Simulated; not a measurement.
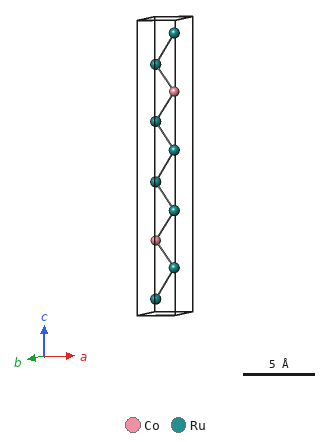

Fig. 1: The structure as given in the input (ball-and-stick view of the cell of the calculation, seen at an oblique angle).

**Geometry relaxation of CoRu4 (part 1 of 3)**

System: CoRu4 (10 atoms in the cell).
Method: DFT PBE, scalar-relativistic, plane waves, PAW, spin-polarised.

The structure was made by a generator, so it may or may not be a known phase. Figures and captions count atoms from 1; the log counts them from 0 in places.

### Input
```yaml
crystal:
  lattice:
    - [2.6975266402, 0.0, 0.0]
    - [-1.3487633201, 2.3361265978, 0.0]
    - [0.0, 0.0, 21.0299920583]
  atoms:
    - { symbol: Co, position: [0.3333333333, 0.6666666667, 0.25], spin: 1.35 }
    - { symbol: Co, position: [0.6666666667, 0.3333333333, 0.75], spin: 1.35 }
    - { symbol: Ru, position: [0.3333333333, 0.6666666667, 0.0514512345] }
    - { symbol: Ru, position: [0.3333333333, 0.6666666667, 0.4485487655] }
    - { symbol: Ru, position: [0.3333333333, 0.6666666667, 0.653148184] }
    - { symbol: Ru, position: [0.3333333333, 0.6666666667, 0.846851816] }
    - { symbol: Ru, position: [0.6666666667, 0.3333333333, 0.153148184] }
    - { symbol: Ru, position: [0.6666666667, 0.3333333333, 0.346851816] }
    - { symbol: Ru, position: [0.6666666667, 0.3333333333, 0.5514512345] }
    - { symbol: Ru, position: [0.6666666667, 0.3333333333, 0.9485487655] }
basis:
  ecutwfc: 420
kpoints:
  mp_grid: { grid: [18, 18, 2] }
hamiltonian:
  xc: pbe
scf:
  occupations: { method: gaussian, width: 0.2 }
output:
  forces: true
  stress: true
  eigenvalues: true
  populations: true
magnetization:
  spin_polarized: true
relax:
  adjacent_minimum: "off"
  f_tol: 0.001
  max_steps: 60
  cell: { stress_tol: 0.01 }
```

Launch command:
```bash
dft run input.yaml --threads 1 --pin off --max-ram 2560MiB --backend cpu --events-out ev --progress --plain --runs-dir out
```

### Output
```
Engine: dft, x86_64-unknown-linux-gnu
Pseudopotentials: kind: paw
Pseudopotential: Co, paw, valence charge 17, recommended cutoff 420 eV (normal), Co.paw
Pseudopotential: Ru, paw, valence charge 16, recommended cutoff 420 eV (normal), Ru.paw
Functional definition: PBE
  parameter kappa = 0.804
  parameter beta = 0.06672455060314922
  exchange = pbe_x(kappa = kappa, mu = beta*pi^2/3)
  correlation = pbe_c(beta = beta)
Crystal: 10 atoms, lattice volume = 132.526 Å³
Basis set: ecut = 420 eV, 2621 PW (Γ), exchange–correlation on 40×40×288 points (8 copies of the dense FFT grid, shifted against one another)
Bands: 99, of which v1, the nominal top of the filled ones, is band 81 counted from 1 (80 counted from 0)
Symmetry: 24 space group operations
Space group: P63/mmc (ITA 194), of the structure as read, at distance tolerance 5.1e-5 Å
Magnetic group: BNS 194.263 (UNI 1493), of the structure as read, at distance tolerance 5.1e-5 Å
k-points: 74 of 648
Non-local potential: Co, projectors of the file, l = 0: 3, l = 1: 2, l = 2: 3, l = 3: 1
Non-local potential: Ru, projectors of the file, l = 0: 3, l = 1: 2, l = 2: 2, l = 3: 1
PAW form: soft (Blöchl's): semilocal exchange-correlation on the pseudo side does not see the compensation charge
PAW one-centre angular grid: Co, 590 points (default); XC on 64 Gauss nodes
PAW one-centre angular grid: Ru, 590 points (default); XC on 64 Gauss nodes
Initial density: superposition of atomic densities (chi_scale 0.1, normalization cell)
Starting moments: Σ|m| = 2.7 μB on 2 of 10 sites
Initial wavefunctions: pseudopotential atomic-orbital guess
Functional: x = pbe(κ = 0.804, μ = 0.2195149727645171), c = pbe(β = 0.06672455060314922)
SCF iter   1: F=—  HF=-57284.852272 eV  |F-HF|=—  |Δ(HF+E_count)|=         —  Δρ=6.16e-2 (↑6.12e-2 ↓6.16e-2)  dr2=2.54e1  dr2_m=6.17e-2  M=2.364 μB ∫|m|=2.817 μB  β_m=0.30  ethr=3.10e-3  ⟨swp⟩=4.6  Hψ=43130  notcnv=0
Mixer restart at iter 1: flushing history
preconditioner: auto → Kerker (q_TF=auto, 2.821 Å⁻¹)  [metal: Δε(μ)=0.011 eV  Ē_g=5.481 eV  σ=0.200 eV  W_gap=0.03  n_scr=48 (ndim 8)  ℏωp=29.2 eV  f_vac=0.000  D(μ)=8.38/eV (n_scr^D=100)]
spin=Collinear: Kerker preconditioning applied to the charge; magnetization (m = ρ↑ − ρ↓) channel mixes plain (no charge-response kernel on spin).
SCF iter   2: F=—  HF=-57282.430189 eV  |F-HF|=—  |Δ(HF+E_count)|=    2.42e0  Δρ=4.06e-2 (↑4.05e-2 ↓4.06e-2)  dr2=1.31e1  dr2_m=2.97e-2  M=2.335 μB ∫|m|=2.837 μB  β_m=0.58  ethr=3.10e-3  ⟨swp⟩=2.3  Hψ=24358  notcnv=0  defer=896
SCF iter   3: F=—  HF=-57281.323549 eV  |F-HF|=—  |Δ(HF+E_count)|=    1.11e0  Δρ=1.05e-2 (↑1.05e-2 ↓9.92e-3)  dr2=4.71e-1  dr2_m=4.37e-3  M=2.236 μB ∫|m|=2.890 μB  β_m=0.65  ethr=3.10e-3  ⟨swp⟩=2.3  Hψ=25672  notcnv=0  defer=896
SCF iter   4: F=—  HF=-57281.315269 eV  |F-HF|=—  |Δ(HF+E_count)|=   8.28e-3  Δρ=8.73e-3 (↑8.73e-3 ↓8.16e-3)  dr2=1.89e0  dr2_m=9.43e-4  M=2.270 μB ∫|m|=2.938 μB  β_m=0.65  ethr=2.91e-4  ⟨swp⟩=2.0  Hψ=29188  notcnv=0  defer=832
SCF iter   5: F=—  HF=-57281.246596 eV  |F-HF|=—  |Δ(HF+E_count)|=   6.87e-2  Δρ=1.56e-3 (↑1.56e-3 ↓1.30e-3)  dr2=3.67e-2  dr2_m=1.15e-4  M=2.221 μB ∫|m|=2.936 μB  β_m=0.82  ethr=2.91e-4  ⟨swp⟩=1.9  Hψ=16402  notcnv=0  defer=827
SCF iter   6: F=—  HF=-57281.257700 eV  |F-HF|=—  |Δ(HF+E_count)|=         —  Δρ=6.40e-3 (↑1.85e-3 ↓6.40e-3)  dr2=7.88e-2  dr2_m=8.18e-3  M=2.297 μB ∫|m|=3.030 μB  β_m=0.82  ethr=2.26e-5  ⟨swp⟩=1.3  Hψ=18183  notcnv=0  defer=807
SCF iter   7: F=—  HF=-57281.265265 eV  |F-HF|=—  |Δ(HF+E_count)|=   7.57e-3  Δρ=4.93e-3 (↑4.93e-3 ↓4.59e-3)  dr2=1.18e-1  dr2_m=7.01e-5  M=2.270 μB ∫|m|=3.007 μB  β_m=0.64  ethr=2.26e-5  ⟨swp⟩=2.0  Hψ=28188  notcnv=0  defer=817
SCF iter   8: F=—  HF=-57281.259212 eV  |F-HF|=—  |Δ(HF+E_count)|=   6.05e-3  Δρ=1.35e-3 (↑1.35e-3 ↓9.81e-4)  dr2=5.82e-3  dr2_m=6.17e-5  M=2.286 μB ∫|m|=3.025 μB  β_m=0.82  ethr=2.26e-5  ⟨swp⟩=2.0  Hψ=28493  notcnv=0  defer=805
SCF iter   9: F=—  HF=-57281.259297 eV  |F-HF|=—  |Δ(HF+E_count)|=   8.52e-5  Δρ=7.40e-4 (↑7.40e-4 ↓5.79e-4)  dr2=1.68e-3  dr2_m=9.54e-6  M=2.289 μB ∫|m|=3.032 μB  β_m=0.91  ethr=3.59e-6  ⟨swp⟩=1.5  Hψ=15278  notcnv=0  defer=804
SCF iter  10: F=—  HF=-57281.259231 eV  |F-HF|=—  |Δ(HF+E_count)|=   6.57e-5  Δρ=1.95e-4 (↑9.27e-5 ↓1.95e-4)  dr2=4.05e-5  dr2_m=2.24e-5  M=2.294 μB ∫|m|=3.040 μB  β_m=0.96  ethr=1.04e-6  ⟨swp⟩=2.0  Hψ=26678  notcnv=0  defer=804
SCF iter  11: F=—  HF=-57281.259231 eV  |F-HF|=—  |Δ(HF+E_count)|=   1.22e-7  Δρ=2.07e-5 (↑1.58e-5 ↓2.07e-5)  dr2=6.97e-7  dr2_m=3.21e-7  M=2.293 μB ∫|m|=3.041 μB  β_m=0.98  ethr=2.50e-8  ⟨swp⟩=1.6  Hψ=16842  notcnv=0  defer=804
SCF iter  12: F=—  HF=-57281.259231 eV  |F-HF|=—  |Δ(HF+E_count)|=   1.81e-7  Δρ=8.75e-6 (↑8.75e-6 ↓6.68e-6)  dr2=1.02e-6  dr2_m=2.75e-9  M=2.293 μB ∫|m|=3.041 μB  β_m=0.91  ethr=4.30e-10  ⟨swp⟩=2.1  Hψ=22814  notcnv=0  defer=804
SCF iter  13: F=—  HF=-57281.259231 eV  |F-HF|=—  |Δ(HF+E_count)|=   1.00e-8  Δρ=5.47e-6 (↑2.35e-6 ↓5.47e-6)  dr2=1.50e-7  dr2_m=3.86e-9  M=2.293 μB ∫|m|=3.041 μB  β_m=0.96  ethr=4.30e-10  ⟨swp⟩=1.0  Hψ=14654  notcnv=0  defer=804
SCF iter  14: F=—  HF=-57281.259231 eV  |F-HF|=—  |Δ(HF+E_count)|=  7.57e-10  Δρ=5.98e-7 (↑4.41e-7 ↓5.98e-7)  dr2=2.86e-9  dr2_m=2.91e-11  M=2.293 μB ∫|m|=3.041 μB  β_m=0.98  ethr=9.29e-11  ⟨swp⟩=1.5  Hψ=14956  notcnv=0  defer=804
SCF iter  15: F=-57281.259231 eV  HF=-57281.259231 eV  |F-HF|=9.02e-10  |Δ(HF+E_count)|=  2.18e-11  Δρ=3.77e-7 (↑2.13e-7 ↓3.77e-7)  dr2=9.61e-10  dr2_m=8.57e-12  M=2.293 μB ∫|m|=3.041 μB  ethr=1.77e-12  ⟨swp⟩=7.9  Hψ=47790  notcnv=0
SCF 1 converged in 15 iterations: F = -57281.259231 eV  dr2 = 9.61e-10
  greatest PAW one-centre occupation: 1.001 electrons in one spin orbital (limit 2), on the Co atom at site 1 (counted from 0), in its partial waves of l = 1
relax step   1: F+E_penalty+E_count = -57281.25923114 eV  Δ(F+E_penalty+E_count) = +0.000e0 eV  max|allowed force component| = 2.377e-2 eV/Å  Δτ_max = 0.0000 Å  P = +0.166 GPa  Ω = 132.526 Å³  (15 SCF iters, dr2 threshold 1.00e-7 eV, accepted)
Crystal: 10 atoms, lattice volume = 132.651 Å³
Initial density: handed on by an earlier stage of this run
Starting moments: Σ|m| = 2.7 μB on 2 of 10 sites; this step starts from the density that it was given
Initial wavefunctions: those handed on with the density
iter 1 solved again at ethr=4.46e-8 eV; its pass at ethr=3.10e-3 eV (dr2=7.23e-5 eV) is discarded
SCF iter   1: F=—  HF=-57281.259294 eV  |F-HF|=—  |Δ(HF+E_count)|=         —  Δρ=3.39e-4 (↑3.39e-4 ↓1.53e-4)  dr2=7.78e-5  dr2_m=5.94e-5  M=2.302 μB ∫|m|=3.050 μB  β_m=0.65  ethr=4.46e-8  ⟨swp⟩=2.0  Hψ=55880  notcnv=0
preconditioner: auto → Kerker (q_TF=auto, 2.435 Å⁻¹)  [metal: Δε(μ)=0.003 eV  Ē_g=5.160 eV  σ=0.200 eV  W_gap=0.01  n_scr=16 (ndim 8)  ℏωp=29.2 eV  f_vac=0.000  D(μ)=9.99/eV (n_scr^D=126)]
spin=Collinear: Kerker preconditioning applied to the charge; magnetization (m = ρ↑ − ρ↓) channel mixes plain (no charge-response kernel on spin).
SCF iter   2: F=—  HF=-57281.259267 eV  |F-HF|=—  |Δ(HF+E_count)|=   2.77e-5  Δρ=2.01e-4 (↑8.26e-5 ↓2.01e-4)  dr2=6.88e-5  dr2_m=1.35e-5  M=2.303 μB ∫|m|=3.051 μB  β_m=0.53  ethr=4.46e-8  ⟨swp⟩=2.0  Hψ=26881  notcnv=0
SCF iter   3: F=—  HF=-57281.259278 eV  |F-HF|=—  |Δ(HF+E_count)|=   1.17e-5  Δρ=1.15e-4 (↑1.15e-4 ↓1.09e-4)  dr2=1.02e-4  dr2_m=1.07e-5  M=2.304 μB ∫|m|=3.052 μB  β_m=0.60  ethr=4.24e-8  ⟨swp⟩=2.0  Hψ=26770  notcnv=0
SCF iter   4: F=—  HF=-57281.259284 eV  |F-HF|=—  |Δ(HF+E_count)|=   5.78e-6  Δρ=1.10e-4 (↑1.10e-4 ↓8.67e-5)  dr2=1.77e-5  dr2_m=9.93e-6  M=2.307 μB ∫|m|=3.056 μB  β_m=0.68  ethr=4.24e-8  ⟨swp⟩=1.1  Hψ=14691  notcnv=0
SCF iter   5: F=—  HF=-57281.259285 eV  |F-HF|=—  |Δ(HF+E_count)|=   7.71e-7  Δρ=6.20e-5 (↑6.20e-5 ↓4.81e-5)  dr2=7.59e-5  dr2_m=1.49e-7  M=2.308 μB ∫|m|=3.057 μB  β_m=0.65  ethr=1.09e-8  ⟨swp⟩=2.0  Hψ=22907  notcnv=0
SCF iter   6: F=—  HF=-57281.259282 eV  |F-HF|=—  |Δ(HF+E_count)|=   3.45e-6  Δρ=4.04e-5 (↑3.61e-5 ↓4.04e-5)  dr2=2.75e-5  dr2_m=3.13e-7  M=2.308 μB ∫|m|=3.058 μB  β_m=0.57  ethr=1.09e-8  ⟨swp⟩=2.0  Hψ=19112  notcnv=0
SCF iter   7: F=—  HF=-57281.259282 eV  |F-HF|=—  |Δ(HF+E_count)|=   2.58e-7  Δρ=1.26e-5 (↑1.07e-5 ↓1.26e-5)  dr2=2.14e-6  dr2_m=6.08e-9  M=2.308 μB ∫|m|=3.058 μB  β_m=0.64  ethr=1.09e-8  ⟨swp⟩=1.1  Hψ=14676  notcnv=0
SCF iter   8: F=—  HF=-57281.259282 eV  |F-HF|=—  |Δ(HF+E_count)|=   1.41e-7  Δρ=2.19e-6 (↑1.79e-6 ↓2.19e-6)  dr2=3.49e-8  dr2_m=2.96e-9  M=2.308 μB ∫|m|=3.058 μB  β_m=0.73  ethr=1.32e-9  ⟨swp⟩=2.0  Hψ=16568  notcnv=0
SCF iter   9: F=—  HF=-57281.259282 eV  |F-HF|=—  |Δ(HF+E_count)|=   2.16e-8  Δρ=2.15e-6 (↑9.57e-7 ↓2.15e-6)  dr2=5.99e-9  dr2_m=2.54e-9  M=2.308 μB ∫|m|=3.058 μB  β_m=0.86  ethr=2.16e-11  ⟨swp⟩=2.0  Hψ=26565  notcnv=0
SCF iter  10: F=-57281.259282 eV  HF=-57281.259282 eV  |F-HF|=3.97e-9  |Δ(HF+E_count)|=   9.92e-9  Δρ=1.02e-6 (↑5.38e-7 ↓1.02e-6)  dr2=4.45e-9  dr2_m=1.05e-10  M=2.308 μB ∫|m|=3.057 μB  ethr=3.69e-12  ⟨swp⟩=1.0  Hψ=41792  notcnv=0
SCF 2 converged in 10 iterations: F = -57281.259282 eV  dr2 = 4.45e-9
relax step   2: F+E_penalty+E_count = -57281.25928199 eV  Δ(F+E_penalty+E_count) = -5.084e-5 eV  max|allowed force component| = 3.771e-3 eV/Å  Δτ_max = 0.0017 Å  P = -0.064 GPa  Ω = 132.651 Å³  energy of the carried Pulay correction = -6.780e-5 eV  (10 SCF iters, dr2 threshold 1.12e-7 eV, accepted)
Crystal: 10 atoms, lattice volume = 132.623 Å³
iter 1 solved again at ethr=4.38e-9 eV; its pass at ethr=3.10e-3 eV (dr2=7.10e-6 eV) is discarded
SCF iter   1: F=—  HF=-57281.259327 eV  |F-HF|=—  |Δ(HF+E_count)|=         —  Δρ=2.71e-5 (↑2.46e-5 ↓2.71e-5)  dr2=5.96e-6  dr2_m=1.61e-7  M=2.307 μB ∫|m|=3.057 μB  β_m=0.65  ethr=4.38e-9  ⟨swp⟩=3.0  Hψ=58786  notcnv=0
preconditioner: auto → Kerker (q_TF=auto, 2.435 Å⁻¹)  [metal: Δε(μ)=0.001 eV  Ē_g=5.162 eV  σ=0.200 eV  W_gap=0.00  n_scr=16 (ndim 8)  ℏωp=29.2 eV  f_vac=0.000  D(μ)=9.99/eV (n_scr^D=126)]
spin=Collinear: Kerker preconditioning applied to the charge; magnetization (m = ρ↑ − ρ↓) channel mixes plain (no charge-response kernel on spin).
SCF iter   2: F=—  HF=-57281.259328 eV  |F-HF|=—  |Δ(HF+E_count)|=   2.74e-7  Δρ=3.46e-5 (↑3.46e-5 ↓3.23e-5)  dr2=1.19e-5  dr2_m=5.13e-7  M=2.308 μB ∫|m|=3.058 μB  β_m=0.38  ethr=3.68e-9  ⟨swp⟩=2.2  Hψ=19319  notcnv=0
SCF iter   3: F=—  HF=-57281.259327 eV  |F-HF|=—  |Δ(HF+E_count)|=   5.16e-7  Δρ=1.54e-5 (↑1.25e-5 ↓1.54e-5)  dr2=1.36e-6  dr2_m=1.14e-7  M=2.308 μB ∫|m|=3.058 μB  β_m=0.48  ethr=3.68e-9  ⟨swp⟩=1.1  Hψ=14684  notcnv=0
SCF iter   4: F=—  HF=-57281.259327 eV  |F-HF|=—  |Δ(HF+E_count)|=   6.36e-8  Δρ=5.18e-6 (↑5.18e-6 ↓4.16e-6)  dr2=9.71e-8  dr2_m=2.22e-8  M=2.308 μB ∫|m|=3.058 μB  β_m=0.62  ethr=8.42e-10  ⟨swp⟩=1.7  Hψ=17146  notcnv=0
SCF iter   5: F=—  HF=-57281.259327 eV  |F-HF|=—  |Δ(HF+E_count)|=   8.16e-9  Δρ=2.63e-6 (↑2.63e-6 ↓2.28e-6)  dr2=1.22e-7  dr2_m=2.85e-10  M=2.308 μB ∫|m|=3.058 μB  β_m=0.60  ethr=6.00e-11  ⟨swp⟩=2.0  Hψ=22798  notcnv=0
SCF iter   6: F=—  HF=-57281.259327 eV  |F-HF|=—  |Δ(HF+E_count)|=   3.05e-9  Δρ=8.78e-7 (↑5.12e-7 ↓8.78e-7)  dr2=6.05e-9  dr2_m=3.65e-10  M=2.308 μB ∫|m|=3.058 μB  β_m=0.67  ethr=6.00e-11  ⟨swp⟩=1.1  Hψ=14676  notcnv=0
SCF iter   7: F=—  HF=-57281.259327 eV  |F-HF|=—  |Δ(HF+E_count)|=   1.16e-9  Δρ=1.04e-6 (↑5.30e-7 ↓1.04e-6)  dr2=3.38e-9  dr2_m=1.16e-10  M=2.308 μB ∫|m|=3.058 μB  β_m=0.69  ethr=3.74e-12  ⟨swp⟩=1.5  Hψ=17159  notcnv=0
SCF iter   8: F=—  HF=-57281.259327 eV  |F-HF|=—  |Δ(HF+E_count)|=   4.49e-9  Δρ=4.04e-6 (↑1.41e-6 ↓4.04e-6)  dr2=6.99e-8  dr2_m=2.29e-9  M=2.307 μB ∫|m|=3.058 μB  β_m=0.82  ethr=2.08e-12  ⟨swp⟩=2.0  Hψ=26853  notcnv=0
SCF iter   9: F=-57281.259327 eV  HF=-57281.259327 eV  |F-HF|=3.30e-9  |Δ(HF+E_count)|=   1.70e-9  Δρ=8.00e-7 (↑3.68e-7 ↓8.00e-7)  dr2=3.45e-9  dr2_m=6.24e-11  M=2.308 μB ∫|m|=3.058 μB  ethr=2.08e-12  ⟨swp⟩=1.3  Hψ=32316  notcnv=0
SCF 3 converged in 9 iterations: F = -57281.259327 eV  dr2 = 3.45e-9
relax step   3: F+E_penalty+E_count = -57281.25932718 eV  Δ(F+E_penalty+E_count) = -4.519e-5 eV  max|allowed force component| = 1.967e-3 eV/Å  Δτ_max = 0.0002 Å  P = -0.004 GPa  Ω = 132.623 Å³  energy of the carried Pulay correction = -5.285e-5 eV  (9 SCF iters, dr2 threshold 3.70e-8 eV, accepted)
```

Run time: the PBE cell relaxation behind this (10 atoms in its input) needed 3.7 min on one thread of AMD EPYC 9R45 (Zen 5), with a peak memory of 1.5 GiB. The host was shared, and the program was a development build.
